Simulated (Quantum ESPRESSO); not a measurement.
# Monolayer H-MoTe2, strain +1 %: surface electronic structure, part 4 of 4

Wanted: the bands by layer, the work function or ionisation potential, and valence spectra of monolayer H-MoTe2, strain +1 %. Spin–orbit coupling is left out of the bands unless a step names it.

Quantum ESPRESSO 7.5; DFT, PBEsol, plane waves, ultrasoft GBRV pseudopotentials, scalar-relativistic.

So far, gap on the k-mesh (eV): step 3 (relaxing the atoms) 1.04; step 4 (self-consistent run) 1.05.

## (6) Bands by layer

The bands are solved at chosen points on the fixed potential, and their plane-wave coefficients give each state's share by layer.

Contents of bands.in:

```
&control
  calculation = 'bands'
  prefix = 'pes'
  outdir = './tmp'
  pseudo_dir = './pp'
  verbosity = 'high'
/
&system
  ibrav = 0
  nat = 3
  ntyp = 2
  ecutwfc = 40.0
  ecutrho = 200.0
  occupations = 'smearing'
  nbnd = 21
  smearing = 'fd'
  degauss = 0.00147
/
&electrons
  conv_thr = 1.8e-08
  mixing_beta = 0.3
  electron_maxstep = 120
  mixing_mode = 'local-TF'
  diago_full_acc = .true.
/
ATOMIC_SPECIES
Te 127.6000 te_pbesol_v1.uspp.F.UPF
Mo 95.9500 mo_pbesol_v1.uspp.F.UPF
CELL_PARAMETERS angstrom
 3.553382090 0.000000000 0.000000000
 -1.776691050 3.077317730 0.000000000
 0.000000000 0.000000000 18.605188820
ATOMIC_POSITIONS crystal
Te 0.666666670 0.333333330 0.595800340
Mo 0.333333330 0.666666670 0.500000000
Te 0.666666670 0.333333330 0.404199660
K_POINTS crystal
48
 0.33333333 0.33333333 0.00000000 1
 0.31666667 0.31666667 0.00000000 1
 0.30000000 0.30000000 0.00000000 1
 0.28333333 0.28333333 0.00000000 1
 0.26666667 0.26666667 0.00000000 1
 0.25000000 0.25000000 0.00000000 1
 ! [... 40 more points ...]
 0.36666667 0.26666667 0.00000000 1
 0.35000000 0.30000000 0.00000000 1
```

Run with:

```sh
$ OMP_NUM_THREADS=1 mpirun -n 4 pw.x -nk 4 -in bands.in > bands.out
```

What it wrote:

```text
[banner, memory and clock lines left out]
Program PWSCF v.7.5 starts

          URL

     Atomic positions and unit cell read from directory:
     ./tmp/pes.save/

     Message from routine setup:
     using ibrav=0 with symmetry is DISCOURAGED, use correct ibrav instead

     G-vector sticks info

     bravais-lattice index     =            0
     lattice parameter (alat)  =       6.7149  a.u.
     unit-cell volume          =    1372.9191 (a.u.)^3
     number of atoms/cell      =            3
     number of atomic types    =            2
     number of electrons       =        26.00
     number of Kohn-Sham states=           21
     kinetic-energy cutoff     =      40.0000  Ry
     charge density cutoff     =     200.0000  Ry
     Exchange-correlation= SLA  PW   PSX  PSC
                           (   1   4  10   8   0   0   0)

     celldm(1)=   6.714919  celldm(2)=   0.000000  celldm(3)=   0.000000
     celldm(4)=   0.000000  celldm(5)=   0.000000  celldm(6)=   0.000000

     crystal axes: (cart. coord. in units of alat)
               a(1) = (   1.000000   0.000000   0.000000 )
               a(2) = (  -0.500000   0.866025   0.000000 )
               a(3) = (   0.000000   0.000000   5.235910 )

     reciprocal axes: (cart. coord. in units 2 pi/alat)
               b(1) = (  1.000000  0.577351 -0.000000 )
               b(2) = (  0.000000  1.154701  0.000000 )
               b(3) = (  0.000000 -0.000000  0.190989 )

     PseudoPot. # 1 for Te read from file:
     ./pp/te_pbesol_v1.uspp.F.UPF
     Pseudo is Ultrasoft + core correction, Zval =  6.0
     Generated by new atomic code, or converted to UPF format
     Using radial grid of  891 points,  5 beta functions with:
                l(1) =   0
                l(2) =   0
                l(3) =   1
                l(4) =   1
                l(5) =   2
     Q(r) pseudized with  6 coefficients,  rinner =    1.800   1.800   1.800
                                                       1.800   1.800

     PseudoPot. # 2 for Mo read from file:
     ./pp/mo_pbesol_v1.uspp.F.UPF
     Pseudo is Ultrasoft + core correction, Zval = 14.0
     Generated by new atomic code, or converted to UPF format
     Using radial grid of  889 points,  6 beta functions with:
                l(1) =   0
                l(2) =   0
                l(3) =   1
                l(4) =   1
                l(5) =   2
                l(6) =   2
     Q(r) pseudized with  6 coefficients,  rinner =    1.000   1.000   1.000
                                                       1.000   1.000

     atomic species   valence    mass     pseudopotential
     Te                6.00   127.60000     Te( 1.00)
     Mo               14.00    95.95000     Mo( 1.00)

     12 Sym. Ops. (no inversion) found

                                    s                        frac. trans.

      isym =  1     identity

 cryst.   s( 1) = (     1          0          0      )
                  (     0          1          0      )
                  (     0          0          1      )

 cart.    s( 1) = (  1.0000000 -0.0000000  0.0000000 )
                  (  0.0000000  1.0000000  0.0000000 )
                  (  0.0000000  0.0000000  1.0000000 )

      isym =  2     180 deg rotation - cart. axis [0,1,0]

 cryst.   s( 2) = (    -1          0          0      )
                  (     1          1          0      )
                  (     0          0         -1      )

 cart.    s( 2) = ( -1.0000000 -0.0000000  0.0000000 )
                  (  0.0000000  1.0000000  0.0000000 )
                  (  0.0000000  0.0000000 -1.0000000 )

      isym =  3     120 deg rotation - cryst. axis [0,0,1]

 cryst.   s( 3) = (     0          1          0      )
                  (    -1         -1          0      )
                  (     0          0          1      )

 cart.    s( 3) = ( -0.5000000 -0.8660258  0.0000000 )
[...]
isym =  4     120 deg rotation - cryst. axis [0,0,-1]

 cryst.   s( 4) = (    -1         -1          0      )
[...]
cart.    s( 4) = ( -0.5000000  0.8660258  0.0000000 )
[...]
isym =  5     180 deg rotation - cryst. axis [1,-1,0]

 cryst.   s( 5) = (     0         -1          0      )
[...]
cart.    s( 5) = (  0.5000000 -0.8660258  0.0000000 )
[...]
isym =  6     180 deg rotation - cryst. axis [2,1,0]

 cryst.   s( 6) = (     1          1          0      )
[...]
cart.    s( 6) = (  0.5000000  0.8660258  0.0000000 )
[...]
isym =  7     inv. 180 deg rotation - cart. axis [0,0,1]

 cryst.   s( 7) = (     1          0          0      )
[...]
cart.    s( 7) = (  1.0000000 -0.0000000  0.0000000 )
[...]
isym =  8     inv. 180 deg rotation - cart. axis [1,0,0]

 cryst.   s( 8) = (    -1          0          0      )
[...]
cart.    s( 8) = ( -1.0000000 -0.0000000  0.0000000 )
[...]
isym =  9     inv.  60 deg rotation - cryst. axis [0,0,1]

 cryst.   s( 9) = (    -1         -1          0      )
[...]
cart.    s( 9) = ( -0.5000000  0.8660258  0.0000000 )
[...]
isym = 10     inv.  60 deg rotation - cryst. axis [0,0,-1]

 cryst.   s(10) = (     0          1          0      )
[...]
number of k points=    48  Fermi-Dirac smearing, width (Ry)=  0.0015
                       cart. coord. in units 2pi/alat
        k(    1) = (   0.3333333   0.5773505   0.0000000), wk =   0.0416667
        k(    2) = (   0.3166667   0.5484830   0.0000000), wk =   0.0416667
        k(    3) = (   0.3000000   0.5196155   0.0000000), wk =   0.0416667
        k(    4) = (   0.2833333   0.4907480   0.0000000), wk =   0.0416667
        k(    5) = (   0.2666667   0.4618804   0.0000000), wk =   0.0416667
        k(    6) = (   0.2500000   0.4330129   0.0000000), wk =   0.0416667
        k(    7) = (   0.2333333   0.4041454   0.0000000), wk =   0.0416667
        k(    8) = (   0.2166667   0.3752779   0.0000000), wk =   0.0416667
        k(    9) = (   0.2000000   0.3464103   0.0000000), wk =   0.0416667
        k(   10) = (   0.1833333   0.3175428   0.0000000), wk =   0.0416667
[...]
cryst. coord.
[...]
k(   44) = (   0.4166667   0.1666667   0.0000000), wk =   0.0416667
        k(   45) = (   0.4000000   0.2000000   0.0000000), wk =   0.0416667
        k(   46) = (   0.3833333   0.2333333   0.0000000), wk =   0.0416667
        k(   47) = (   0.3666667   0.2666667   0.0000000), wk =   0.0416667
        k(   48) = (   0.3500000   0.3000000   0.0000000), wk =   0.0416667

     Dense  grid:    65487 G-vectors     FFT dimensions: (  32,  32, 160)

     Smooth grid:    47163 G-vectors     FFT dimensions: (  27,  27, 144)

     Dynamical RAM for                 wfc:       1.88 MB

     Dynamical RAM for     wfc (w. buffer):       1.88 MB

     Dynamical RAM for           str. fact:       2.00 MB

     Dynamical RAM for           local pot:       0.00 MB

     Dynamical RAM for          nlocal pot:       3.94 MB

     Dynamical RAM for                qrad:       2.27 MB

     Dynamical RAM for          rho,v,vnew:       6.75 MB

     Dynamical RAM for           G-vectors:       4.11 MB

     Dynamical RAM for          h,s,v(r/c):       0.08 MB

     Dynamical RAM for          <psi|beta>:       0.01 MB

     Dynamical RAM for                 psi:       3.76 MB

     Dynamical RAM for                hpsi:       3.76 MB

     Dynamical RAM for                spsi:       3.76 MB

     Dynamical RAM for      wfcinit/wfcrot:       3.77 MB

     Dynamical RAM for           addusdens:      47.71 MB

     The potential is recalculated from file :
     ./tmp/pes.save/charge-density

     negative rho (up, down):  2.340E-03 0.000E+00
     Starting wfcs are   21 randomized atomic wfcs

     Band Structure Calculation
     Davidson diagonalization with overlap

     Computing kpt #:     1  of    12 on this pool

     Computing kpt #:     2  of    12 on this pool

     Computing kpt #:     3  of    12 on this pool

     Computing kpt #:     4  of    12 on this pool

     Computing kpt #:     5  of    12 on this pool

     Computing kpt #:     6  of    12 on this pool

     Computing kpt #:     7  of    12 on this pool

     Computing kpt #:     8  of    12 on this pool

     Computing kpt #:     9  of    12 on this pool

     Computing kpt #:    10  of    12 on this pool

     Computing kpt #:    11  of    12 on this pool

     Computing kpt #:    12  of    12 on this pool

     ethr =  6.92E-11,  avg # of iterations = 52.9

     End of band structure calculation

          k = 0.3333 0.5774 0.0000 (  5847 PWs)   bands (ev):

   -60.1580 -34.3241 -34.3093 -34.3076  -9.9620  -9.6933  -4.0861  -3.9340
    -3.3836  -2.5021  -2.4733  -1.2173   0.4632   1.5097   2.3635   3.0015
     4.5628   5.4901   5.6173   7.8466   8.8652

          k = 0.3167 0.5485 0.0000 (  5871 PWs)   bands (ev):

   -60.1580 -34.3257 -34.3094 -34.3055  -9.9743  -9.7018  -4.0752  -4.0001
    -3.2878  -2.5005  -2.4697  -1.2047   0.4411   1.5367   2.3777   2.9590
     4.5425   5.4063   5.7745   7.8098   8.7441

          k = 0.3000 0.5196 0.0000 (  5865 PWs)   bands (ev):

   -60.1582 -34.3284 -34.3097 -34.3007 -10.0140  -9.7289  -4.1073  -4.0368
    -3.0875  -2.4993  -2.4619  -1.1642   0.3798   1.6113   2.4135   2.8342
     4.4847   5.3960   6.0061   7.7224   8.4417

          k = 0.2833 0.4907 0.0000 (  5869 PWs)   bands (ev):

   -60.1584 -34.3305 -34.3104 -34.2950 -10.0837  -9.7757  -4.1822  -3.9641
    -2.8633  -2.4946  -2.4520  -1.0955   0.2963   1.7135   2.4607   2.6496
     4.3980   5.4850   6.2697   7.6160   8.0827

          k = 0.2667 0.4619 0.0000 (  5877 PWs)   bands (ev):

   -60.1587 -34.3312 -34.3113 -34.2890 -10.1835  -9.8419  -4.2054  -3.8534
    -2.6956  -2.4388  -2.4332  -1.0025   0.2093   1.8196   2.4394   2.5083
     4.2955   5.6492   6.5585   7.4988   7.7286

          k = 0.2500 0.4330 0.0000 (  5865 PWs)   bands (ev):

[...]
4.1928   5.8670   6.8360   7.3596   7.4302

          k = 0.2333 0.4041 0.0000 (  5857 PWs)   bands (ev):

[...]
4.1044   6.1159   6.8855   7.1842   7.3829

          k = 0.2167 0.3753 0.0000 (  5849 PWs)   bands (ev):

[...]
4.0405   6.3180   6.7394   6.9722   7.4131

          k = 0.2000 0.3464 0.0000 (  5849 PWs)   bands (ev):

[...]
4.0028   6.2234   6.7365   6.8747   7.2274

          k = 0.1833 0.3175 0.0000 (  5867 PWs)   bands (ev):

[...]
3.9844   5.9878   6.4929   6.9352   7.2471

[...]
k = 0.4167 0.4330 0.0000 (  5870 PWs)   bands (ev):

[...]
4.1578   4.7782   7.4003   7.5123   7.9968

          k = 0.4000 0.4619 0.0000 (  5870 PWs)   bands (ev):

[...]
4.2808   4.9076   7.0312   7.4982   8.2072

          k = 0.3833 0.4907 0.0000 (  5888 PWs)   bands (ev):

[...]
-2.9083  -2.4003  -2.3140  -1.1501   0.3439   1.6754   2.5444   2.7415
     4.3933   5.0460   6.5718   7.6066   8.4085

          k = 0.3667 0.5196 0.0000 (  5881 PWs)   bands (ev):

   -60.1581 -34.3299 -34.3096 -34.2998 -10.0001  -9.7208  -4.1685  -4.0623
    -3.0770  -2.4547  -2.4449  -1.1815   0.3977   1.5965   2.4387   2.8690
     4.4837   5.1960   6.1581   7.7172   8.6048

          k = 0.3500 0.5485 0.0000 (  5877 PWs)   bands (ev):

   -60.1580 -34.3259 -34.3094 -34.3053  -9.9725  -9.7008  -4.0785  -4.0110
    -3.2823  -2.4957  -2.4674  -1.2069   0.4437   1.5345   2.3809   2.9642
     4.5425   5.3583   5.8157   7.8089   8.7788

     XML data file, pseudopotentials, collected wavefunctions

                                        0.00s GPU  (     588 calls)
```

It took 28 s on 4 MPI ranks of Intel Xeon Platinum 8259CL at 2.50GHz (Skylake/Cascade Lake), shared host.

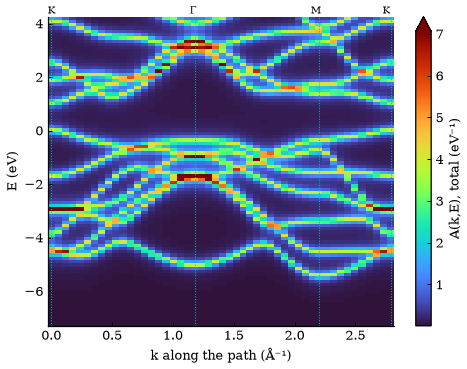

A(k,E), total over k along the path and E. Zero: valence-band maximum.

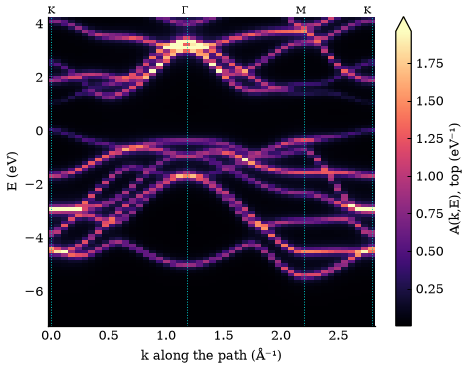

A(k,E), top over k along the path and E. Zero: valence-band maximum.

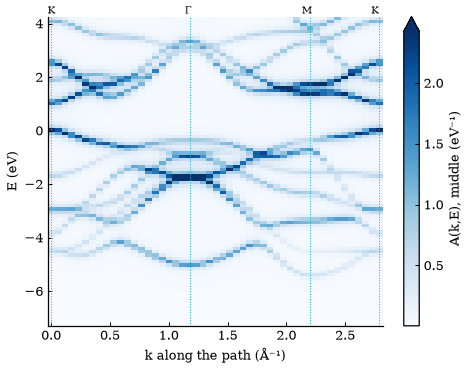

A(k,E), middle over k along the path and E. Zero: valence-band maximum.

Peaks of A(k,E) at the labelled points: for each region the eleven nearest the zero at most, each over 6 % of that point's highest, and the highest may be left out; weight and spread sum the levels within three half widths or 0.3 eV, so near peaks share levels. Peaks of the spectral function, the first 40 of 82 rows:

```
point  weight on  E (eV)  A (1/eV)  weight near the peak  rms spread of levels (eV)
    K      total   -4.53     4.937                     2                      0.076
    K      total   -4.41     4.947                     2                      0.076
    K      total   -3.85     4.151                     1                          0
    K      total   -2.95     7.772                     2                      0.014
    K      total   -1.67     4.018                     1                          0
    K      total    0.01     4.017                     1                          0
    K      total    1.05     4.062                     1                          0
    K      total    1.91     4.083                     1                          0
    K      total    2.55     4.046                     1                          0
    K      total    4.11     4.033                     1                          0
    K        top   -4.53     1.384                  0.59                      0.076
    K        top   -4.39     1.537                  0.59                      0.076
    K        top   -3.85     1.236                 0.297                          0
    K        top   -2.95     2.544                 0.658                      0.014
    K        top   -1.67     1.091                 0.272                          0
    K        top    0.01     0.407                   0.1                          0
    K        top    1.05     0.172                 0.039                          0
    K        top    1.91     1.089                 0.271                          0
    K        top    2.55     0.495                  0.12                          0
    K        top    4.11     0.721                 0.178                          0
    K     middle   -4.55     0.567                 0.189                      0.071
    K     middle   -3.85      0.61                 0.148                          0
    K     middle   -2.95     1.385                 0.351                      0.006
    K     middle   -1.67     0.726                 0.179                          0
    K     middle    0.01     2.646                 0.663                          0
    K     middle    1.05     2.393                 0.593                          0
    K     middle    1.91     1.108                 0.263                          0
    K     middle    2.55     2.298                 0.574                          0
    K     middle    4.11     1.102                 0.272                          0
    Γ      total   -5.01     3.959                     1                          0
    Γ      total   -1.73     9.789                     3                      0.045
    Γ      total   -0.93     8.175                     2                          0
    Γ      total   -0.39     4.146                     1                          0
    Γ      total    3.07      8.55                     4                      0.147
    Γ      total    3.35     8.529                     4                      0.147
    Γ      total    4.01     4.262                     1                          0
    Γ        top   -5.01     0.892                 0.225                          0
    Γ        top   -1.65     1.615                 0.504                      0.046
    Γ        top   -0.93     1.082                 0.261                          0
    Γ        top   -0.39     0.807                 0.197                          0
```

States with weight above 0.08 nearest the zero at K of the zone, within the window kept, -5.4 to 4.2 eV (levels that the program groups as degenerate share a row):

```
E (eV)  weight, total  weight, top  weight, middle
 -4.40           1.00         0.32            0.06
 -3.85           1.00         0.30            0.15
 -2.97           1.00         0.26            0.33
 -2.94           1.00         0.40            0.02
 -1.68           1.00         0.27            0.18
  0.00           1.00         0.10            0.66
  1.05           1.00         0.04            0.59
  1.90           1.00         0.27            0.26
  2.54           1.00         0.12            0.57
  4.10           1.00         0.18            0.27
```

States with weight above 0.08 nearest the zero at Γ of the zone, within the window kept, -5.4 to 4.2 eV (levels that the program groups as degenerate share a row):

```
E (eV)  weight, total  weight, top  weight, middle
 -5.01           1.00         0.23            0.38
 -1.75           2.00         0.18            1.17
 -1.65           1.00         0.32            0.06
 -0.94           2.00         0.26            0.62
 -0.39           1.00         0.20            0.24
  3.06           2.00         0.68            0.20
  3.35           2.00         0.72            0.34
  4.00           1.00         0.20            0.01
```

States with weight above 0.08 nearest the zero at M of the zone, within the window kept, -5.4 to 4.2 eV (levels that the program groups as degenerate share a row):

```
E (eV)  weight, total  weight, top  weight, middle
 -3.37           1.00         0.23            0.37
 -2.35           1.00         0.20            0.22
 -1.57           1.00         0.30            0.14
 -0.74           1.00         0.16            0.39
 -0.37           1.00         0.31            0.14
  1.41           1.00         0.07            0.72
  1.73           1.00         0.09            0.56
  3.29           1.00         0.23            0.20
  3.72           1.00         0.33            0.20
  3.88           1.00         0.26            0.30
```

## (7) Outcome

```yaml
ionisation_potential: 4.97 eV
electron_affinity_kohn_sham: 3.93 eV
```

In words: The valence top of monolayer H-MoTe2, strain +1 % lies 4.97 eV below the vacuum and the lowest empty level 3.93 eV. The gap on the path is direct at K. The scalar-relativistic gap is 0.37 eV wider than in the crystal as given, the usual direction, since the bands that disperse along the stacking narrow in few sheets; relaxation of the sheet may add to it. The strain counts from the parent's lattice, not from this functional's own. Spin–orbit coupling is left out, which matters for the heavy atoms here. The affinity uses the Kohn–Sham gap, which is too small, so the true affinity is lower and the true ionisation potential usually higher.

[Logs are printed without paths, hosts, clocks, repeated set-up lines and the standing remarks that a program may print on its own settings, such as how far it seeks lower states.]

[Hosts, paths, dates, database ids (printed as entryN), source tags and the programs' standing remarks are cut or masked in the printed files.]

[Maps of the electrostatic potential energy from the unnamed code leave out the sawtooth potential of an applied field or a dipole correction, so their vacuum need not be flat; work functions include it.]
